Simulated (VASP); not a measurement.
# YCo2Ge2: structure and properties in VASP, part 2 of 2

How well does PBEsol reproduce what experiment finds for YCo2Ge2? The cell is relaxed first, and properties follow on it. The start is a computed cell from the Materials Project.

VASP 6.6.1, plane waves and PAW; the level of theory is named at each step.

Still holding for the runs below: This run allows spin, but its moments start at zero, where symmetry between the spins tends to hold them, although Co can carry a moment. Its electron count is odd, so without a moment it is a metal by construction.

So far. Step 9 (Relaxing cell and atoms (PBEsol)): It ends with a largest force of 0.007 eV/Å and a pressure of -0.06 GPa. Step 10 (Second relaxation): It ends with a largest force of 0.008 eV/Å and a pressure of -0.06 GPa. The volume moved by under 0.01 %: the run met its threshold at the first step. The relaxed cell has a = 3.904, c = 9.984 Å (conventional setting).

### Step 11. Density, ELF and potential (PBEsol)

The relaxed cell gets a fresh self-consistent run, on a basis set for its own volume, to fix the density and to check the remaining stress.

Input file INCAR:

```
SYSTEM = YCo2Ge2
PREC = Accurate
ENCUT = 410
EDIFF = 1E-06
NELM = 100
ISMEAR = 1
SIGMA = 0.2
LREAL = .FALSE.
ALGO = Normal
GGA = PS
NBANDS = 37
ISPIN = 2
MAGMOM = 0 0 0 -0 -0
LASPH = .TRUE.
LMAXMIX = 4
LORBIT = 11
LWAVE = .FALSE.
LCHARG = .TRUE.
ISIF = 2
LELF = .TRUE.
LVHAR = .TRUE.
```

Input file POSCAR:

```
YCo2Ge2
1.0
    0.0000000000     -3.9036870610      0.0000000000
   -3.9036870610      0.0000000000      0.0000000000
    1.9518435305     -1.9518435305     -4.9920580502
Y Co Ge
1 2 2
Direct
    0.0000000000      0.0000000000      0.0000000000
    0.7500000000      0.7500000000      0.5000000000
    0.2500000000      0.2500000000      0.5000000000
    0.6276616276      0.3723383724      0.7446767447
    0.3723383724      0.6276616276      0.2553232553
```

Input file KPOINTS:

```
Automatic mesh
0
Gamma
6 6 6
0 0 0
```

PAW data sets: Y_sv, Co and Ge_d (PBE family, release 64).

Started as:

```sh
$ mpirun -np 8 vasp_std
```

Wall time 21 s (8 MPI ranks of AMD EPYC 9R45, shared host); peak memory 1 GiB; 2.2 min of CPU time.

With spin, VASP writes an ELF for each channel.

Numbers from this step:

| Quantity | Value |
| --- | --- |
| SCF cycles | 16 |
| bands | 40 |
| pressure | -0.04445 GPa |

Valence electrons inside each PAW sphere by angular momentum. Sphere charges, by row:

| atom | s (e) | p (e) | d (e) | f (e) | tot (e) |
| --- | --- | --- | --- | --- | --- |
| Y1 | 2.172 | 6.374 | 1.035 | 0.043 | 9.624 |
| Co2 | 0.434 | 0.529 | 7.46 | 0 | 8.423 |
| Co3 | 0.434 | 0.529 | 7.46 | 0 | 8.423 |
| Ge4 | 1.12 | 1.381 | 10.11 | 0 | 12.61 |
| Ge5 | 1.12 | 1.381 | 10.11 | 0 | 12.61 |

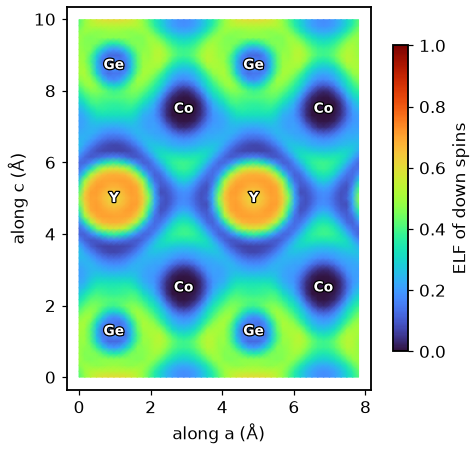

ELF of down spins in the ac plane of the conventional cell at fractional y = 0.000, with atoms of Y and Co and Ge within 0.2 Å of it. It is the smooth field of the valence electrons, not physical close to the nuclei. The map starts off the cell's origin, so that atoms lie inside it.

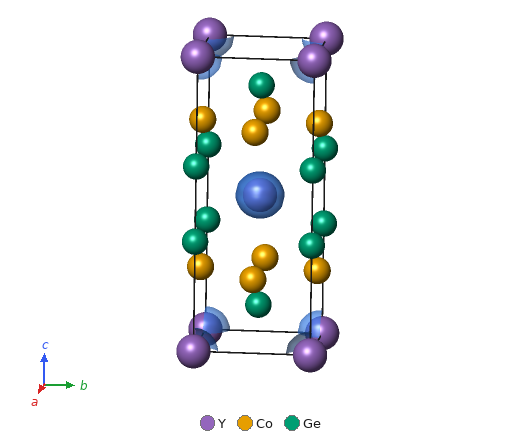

Surface of ELF of down spins = 0.63.

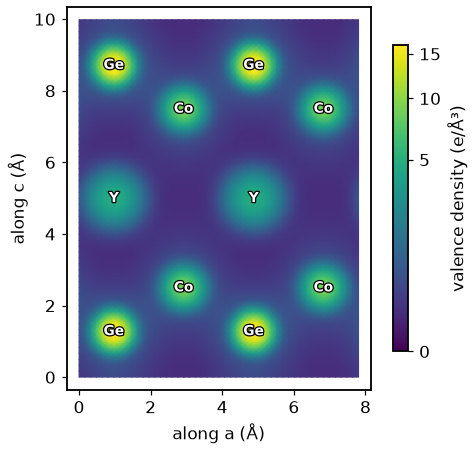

Valence density in the ac plane of the conventional cell at fractional y = 0.000, with atoms of Y and Co and Ge within 0.2 Å of it. It is the smooth field of the valence electrons, not physical close to the nuclei. The map starts off the cell's origin, so that atoms lie inside it. The colour scale is stretched toward low values.

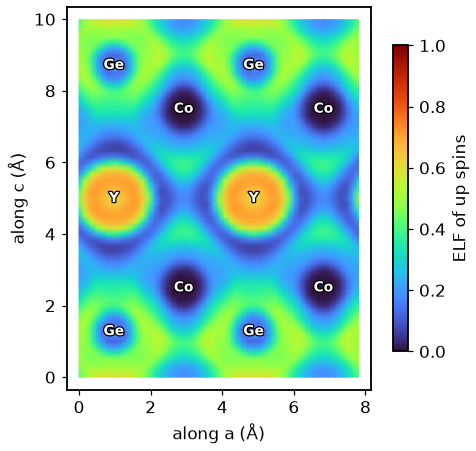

ELF of up spins in the ac plane of the conventional cell at fractional y = 0.000, with atoms of Y and Co and Ge within 0.2 Å of it. It is the smooth field of the valence electrons, not physical close to the nuclei. The map starts off the cell's origin, so that atoms lie inside it.

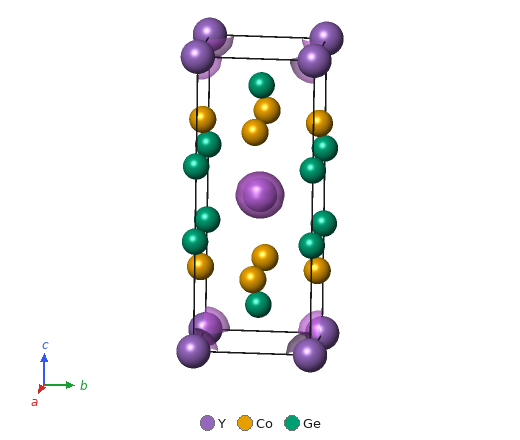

Surface of ELF of up spins = 0.63.

In this run the pressure is -0.04 GPa, small enough to go on.

### Step 12. Band structure (PBEsol)

Levels along the symmetry lines show where the bands peak and cross; KPOINTS_OPT computes them in the converged potential.

INCAR, as its differences from that of step 11:

```diff
@@ -10,3 +10,3 @@
 GGA = PS
-NBANDS = 37
+NBANDS = 46
 ISPIN = 2
@@ -17,5 +17,3 @@
 LWAVE = .FALSE.
-LCHARG = .TRUE.
-ISIF = 2
-LELF = .TRUE.
-LVHAR = .TRUE.
+LCHARG = .FALSE.
+KPAR = 8
```

POSCAR is that of step 11.

KPOINTS is that of step 11.

Input file KPOINTS_OPT:

```
Line mode
16
Line-mode
Reciprocal
  0.00000000   0.00000000   0.00000000 GAMMA
 -0.50000000  -0.50000000   0.00000000 X

 -0.50000000  -0.50000000   0.00000000 X
 -0.42356351  -0.57643649   0.07643649 Y

 -0.42356351  -0.57643649   0.07643649 Y
  0.00000000  -0.57643649   0.28821825 S

  0.00000000  -0.57643649   0.28821825 S
  0.00000000   0.00000000   0.00000000 GAMMA

  0.00000000   0.00000000   0.00000000 GAMMA
  0.00000000   0.00000000  -0.50000000 Z

  0.00000000   0.00000000  -0.50000000 Z
  0.00000000  -0.42356351  -0.28821825 S1

  0.00000000  -0.42356351  -0.28821825 S1
  0.00000000  -0.50000000   0.00000000 N

  0.00000000  -0.50000000   0.00000000 N
 -0.50000000  -0.50000000  -0.25000000 P

 -0.50000000  -0.50000000  -0.25000000 P
 -0.42356351  -0.42356351  -0.50000000 Y1

 -0.42356351  -0.42356351  -0.50000000 Y1
  0.00000000   0.00000000  -0.50000000 Z

 -0.50000000  -0.50000000   0.00000000 X
 -0.50000000  -0.50000000  -0.25000000 P
```

Started as:

```sh
$ mpirun -np 8 vasp_std
```

Elapsed: 70 s, on 8 MPI ranks; peak memory 2.9 GiB; 7.4 min of CPU time.

Spin-orbit coupling is off here; it would split degenerate levels. The cell is typed on its shortest vectors, so the axes of tensors and the coordinates of k-points follow the printed cell and not the standard setting.

Numbers from this step:

- SCF cycles: 15
- bands: 46
- pressure: -0.1613 GPa

Both spin channels agree. Electronic bands along the path, in eV, zero at the Fermi level; # counts the bands kept:

| point | #11 | #12 | #13 | #14 | #15 | #16 | #17 | #18 |
| --- | --- | --- | --- | --- | --- | --- | --- | --- |
| Γ | -0.82 | -0.82 | -0.71 | -0.54 | -0.18 | 2.40 | 2.40 | 3.01 |
| X | -1.24 | -1.08 | -0.94 | -0.92 | 0.17 | 0.26 | 2.64 | 4.09 |
| Y | -1.31 | -0.95 | -0.93 | -0.67 | 0.17 | 0.35 | 2.57 | 3.85 |
| S | -1.48 | -1.37 | 0.17 | 0.17 | 0.22 | 2.20 | 2.68 | 3.57 |
| Γ | -0.82 | -0.82 | -0.71 | -0.54 | -0.18 | 2.40 | 2.40 | 3.01 |
| Z | -0.40 | -0.40 | -0.18 | 0.02 | 0.81 | 2.86 | 2.86 | 2.91 |
| S1 | -1.48 | -1.37 | 0.17 | 0.17 | 0.22 | 2.20 | 2.68 | 3.57 |
| N | -1.49 | -1.26 | -1.01 | 0.11 | 1.34 | 1.68 | 2.79 | 3.02 |
| P | -1.16 | -1.16 | -0.93 | -0.92 | 0.22 | 0.22 | 2.10 | 4.59 |
| Y1 | -1.31 | -0.95 | -0.93 | -0.67 | 0.17 | 0.35 | 2.57 | 3.85 |
| Z | -0.40 | -0.40 | -0.18 | 0.02 | 0.81 | 2.86 | 2.86 | 2.91 |
| jump to X | -1.24 | -1.08 | -0.94 | -0.92 | 0.17 | 0.26 | 2.64 | 4.09 |
| P | -1.16 | -1.16 | -0.93 | -0.92 | 0.22 | 0.22 | 2.10 | 4.59 |

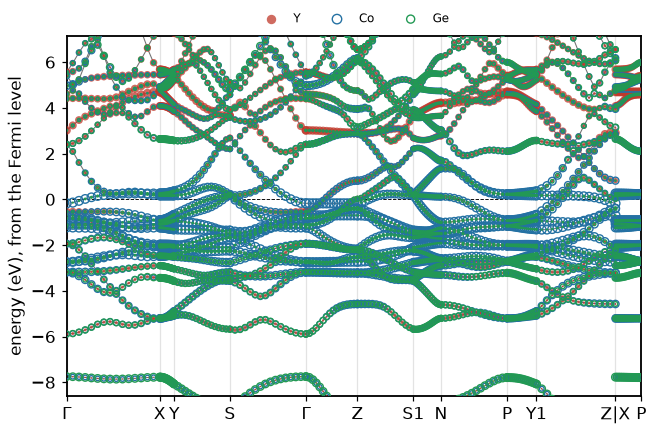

Electronic bands along the path; dots are coloured as in the legend, and their area grows with the weight.

There is no gap at this level.

### Step 13. Density of states (PBEsol)

A density of states needs more k-points than a total energy; ISMEAR = -5 takes tetrahedra, and LORBIT projects the states on the PAW spheres. The mesh is finer than in the run before.

INCAR, as its differences from that of step 12:

```diff
@@ -5,3 +5,3 @@
 NELM = 100
-ISMEAR = 1
+ISMEAR = -5
 SIGMA = 0.2
@@ -19 +19,2 @@
 KPAR = 8
+NEDOS = 2001
```

POSCAR is that of step 12.

Input file KPOINTS:

```
Automatic mesh
0
Gamma
9 9 9
0 0 0
```

Started as:

```sh
$ mpirun -np 8 vasp_std
```

It took 49 s on 8 MPI ranks; peak memory 3.4 GiB; 5.2 min of CPU time.

With tetrahedra the forces and stress of a metal are not exact derivatives of the energy.

This step gave:

```yaml
scf_cycles: 17
irreducible_k_points: 75
fermi_energy: 7.729 eV
pressure: -0.04866 GPa
dos_at_the_fermi_level: 2.992 states/eV/cell
```

The density of states has structure finer than the step of the table below, so its rows give means over 1 eV, whole bins alone (the curve runs from -12.0 to 4.97 eV). Peaks (eV: height): total -3.0: 7.60, -2.4: 10.5, -2.0: 9.56, -1.3: 11.4; Co d -2.4: 6.85, -2.0: 6.54, -1.3: 9.75, 0.3: 4.32; Ge p -5.1: 0.773, -3.4: 1.25, -3.0: 1.61, -2.6: 1.04; Y d -3.0: 0.429, -2.4: 0.406, 0.3: 0.658, 3.9: 2.13; Co p -3.5: 0.337, -3.0: 0.389, -2.6: 0.443, -2.0: 0.420.

States under -12.0 eV and over 5.0 eV are left out; both spin channels agree and are summed. Table of density of states by energy, zero at the Fermi level; means over each step; 7 of 9 lines; values in states/eV/cell:

| energy (eV) | total | Co d | Ge p | Y d | Co p | Y p | Co s |
| --- | --- | --- | --- | --- | --- | --- | --- |
| -11 | 0.593 | 0.00674 | 0.00582 | 0.00184 | 0.0125 | 0.0131 | 0.0707 |
| -10 | 1.48 | 0.0466 | 0.0197 | 0.0240 | 0.0591 | 0.0448 | 0.0815 |
| -9 | 0.894 | 0.0467 | 0.0336 | 0.0174 | 0.0536 | 0.0122 | 0.0949 |
| -8 | 1.01 | 0.0877 | 0.0341 | 0.0167 | 0.0858 | 0.00542 | 0.0445 |
| -7 | 0 | 0 | 0 | 0 | 0 | 0 | 0 |
| -6 | 0.0663 | 0.00646 | 0.0172 | 0.00243 | 0.00229 | 7.1e-4 | 0.00797 |
| -5 | 2.36 | 0.392 | 0.566 | 0.0743 | 0.0820 | 0.0574 | 0.302 |
| -4 | 2.03 | 0.588 | 0.472 | 0.0621 | 0.0991 | 0.0663 | 0.122 |
| -3 | 5.45 | 2.53 | 0.986 | 0.256 | 0.271 | 0.150 | 0.0747 |
| -2 | 6.56 | 4.61 | 0.411 | 0.195 | 0.208 | 0.106 | 0.0125 |
| -1 | 7.15 | 5.87 | 0.131 | 0.223 | 0.120 | 0.0498 | 0.0245 |
| 0 | 3.65 | 2.21 | 0.203 | 0.413 | 0.109 | 0.0670 | 0.0410 |
| 1 | 2.04 | 0.923 | 0.173 | 0.383 | 0.0993 | 0.0180 | 0.0226 |
| 2 | 1.46 | 0.398 | 0.149 | 0.393 | 0.0634 | 0.0156 | 0.0258 |
| 3 | 2.37 | 0.448 | 0.206 | 0.892 | 0.0798 | 0.0291 | 0.0450 |
| 4 | 3.93 | 0.471 | 0.271 | 1.85 | 0.103 | 0.0628 | 0.106 |

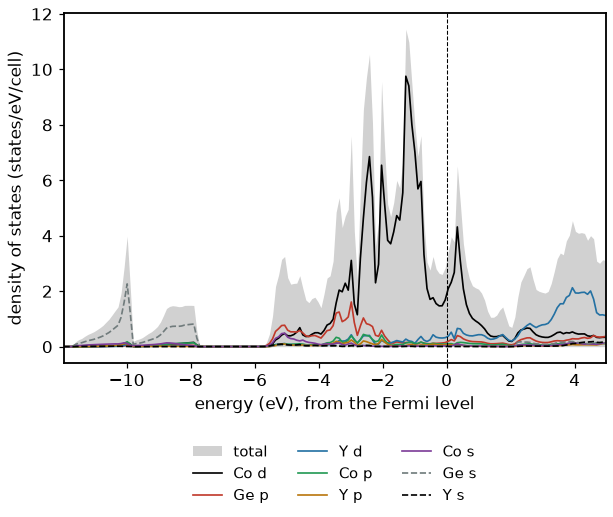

Density of states against energy.

The finer mesh and the other smearing move the Fermi level by -0.04 eV from the 6×6×6 run, a small shift, which tests the Fermi level alone. Of the states within 0.3 eV of the Fermi level, the largest shares in the PAW spheres are Co d 61 %, Y d 11 % and Ge p 5 %. The rest lies in smaller channels or between the spheres.

### Step 14. Independent-particle dielectric function (PBEsol)

LOPTICS sums transitions from filled to empty bands. NBANDS is raised for it.

INCAR, as its differences from that of step 13:

```diff
@@ -5,3 +5,3 @@
 NELM = 100
-ISMEAR = -5
+ISMEAR = 1
 SIGMA = 0.2
@@ -10,3 +10,3 @@
 GGA = PS
-NBANDS = 46
+NBANDS = 68
 ISPIN = 2
@@ -19,2 +19,4 @@
 KPAR = 8
-NEDOS = 2001
+LOPTICS = .TRUE.
+NEDOS = 1500
+CSHIFT = 0.1
```

POSCAR is that of step 13.

KPOINTS is that of step 13.

Started as:

```sh
$ mpirun -np 8 vasp_std
```

The job ended after 63 s (8 MPI ranks; peak memory 7.8 GiB).

These are independent-particle spectra without excitons or local fields, and fine structure depends on the mesh and on CSHIFT. The intraband (Drude) part is not in this spectrum.

Numbers from this step:

* SCF cycles: 14
* bands: 68
* energy at zero smearing: -35.60 eV
* Fermi energy: 7.752 eV
* pressure: 0.1266 GPa

The imaginary dielectric function has structure finer than the step of the table below, so its rows give means over 1 eV, whole bins alone (the curve runs from 0 to 25.0 eV). Peaks (eV: height): xx 0.7: 41.0; zz 0.5: 75.1, 2.7: 19.4.

Table of imaginary dielectric function by photon energy; means over each step:

| photon energy (eV) | xx | zz |
| --- | --- | --- |
| 1 | 32.3 | 23.7 |
| 2 | 15.9 | 9.17 |
| 3 | 10.2 | 15.3 |
| 4 | 9.03 | 9.51 |
| 5 | 9.14 | 9.34 |
| 6 | 8.75 | 10.3 |
| 7 | 7.88 | 8.39 |
| 8 | 6.84 | 4.63 |
| 9 | 3.63 | 3.38 |
| 10 | 2.56 | 2.04 |
| 11 | 1.96 | 1.69 |
| 12 | 1.48 | 1.30 |
| 13 | 1.28 | 0.956 |
| 14 | 1.08 | 0.926 |
| 15 | 0.805 | 0.814 |
| 16 | 0.609 | 0.631 |
| 17 | 0.567 | 0.554 |
| 18 | 0.554 | 0.467 |
| 19 | 0.464 | 0.458 |
| 20 | 0.368 | 0.375 |
| 21 | 0.285 | 0.321 |
| 22 | 0.354 | 0.328 |
| 23 | 0.696 | 0.620 |
| 24 | 0.573 | 0.643 |

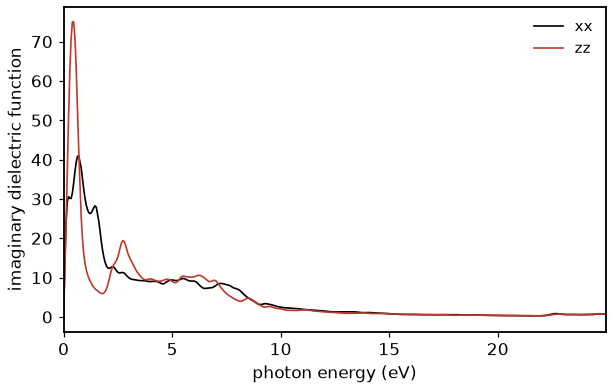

Imaginary dielectric function, plotted against photon energy.

Table of real dielectric function by photon energy:

| photon energy (eV) | xx | zz |
| --- | --- | --- |
| 0.0 | 83.3 | 97.0 |
| 2.5 | 3.05 | 13.1 |
| 5.0 | 2.69 | 2.16 |
| 7.5 | -1.67 | -4.22 |
| 10.0 | -2.25 | -2.17 |
| 12.5 | -0.985 | -0.945 |
| 15.0 | -0.570 | -0.360 |
| 17.5 | 0.0527 | 0.101 |
| 20.0 | 0.306 | 0.410 |
| 22.5 | 1.01 | 1.02 |

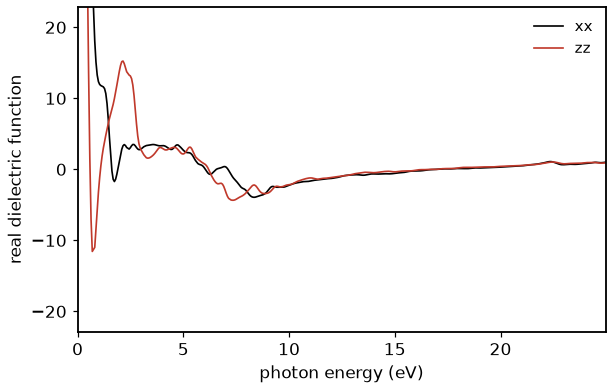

Real dielectric function, plotted against photon energy. Below 1 eV the curve runs off the scale.

### Step 15. Outcome

- relaxed volume: 15.21 Å³/atom
- relaxed conventional cell a, b, c: 3.904, 3.904, 9.984 Å
- space group after relaxing, within 0.02 Å: I4/mmm (No. 139)
- moment of the cell: 0 μB
- band gap: none, a metal
- DOS at the Fermi level: 2.99 states/eV/cell

What this shows: With PBEsol, YCo2Ge2 relaxes to 15.21 Å³/atom in space group I4/mmm (held by the symmetry of the run) and comes out as a metal. Band structure (PBEsol): Of the bands kept, 3 cross the Fermi level on this path. Spin-orbit coupling is left out; it would split some degenerate bands. The k-sampling is coarse for a metal, so the Fermi level, pressures and the shape of the cell carry errors. With an odd electron count and no spin the cell is a metal by construction. No search among competing phases was made, and a listed structure need not be the one stable at ambient conditions. All values are for a static lattice at zero temperature.

Computed beside measured:

| quantity | measured | PBEsol, zero-moment start |
| --- | --- | --- |
| lattice constant a (Å) | 3.97 | 3.904 (-1.7 %) |
| lattice constant c (Å) | 10.06 | 9.984 (-0.8 %) |

Measured values from arxiv:1311.3321 (2013).

**Verdict.** The lattice constant a is off by -1.7 %. The lattice constant c is off by -0.8 %. The magnetic state of these runs (no moments) need not be that of the sample, so the match is not graded. For lattice constants the calculation has a static lattice, without zero-point motion or thermal expansion (measured at up to 300 K).

[Lines on the potential files, build, host, timing and source positions are cut from VASP's logs without a mark.]

[Logs are printed without paths, hosts, clocks, repeated set-up lines and the standing remarks that a program may print on its own settings, such as how far it seeks lower states.]

[Hosts, paths, dates, database ids (printed as entryN), source tags and the programs' standing remarks are cut or masked in the printed files.]

[A measured line is paired with the nearest computed mode of its activity, which favours agreement.]

[In band tables of VASP the shares of atoms and orbitals are scaled to a sum of 1 inside the atoms' spheres.]
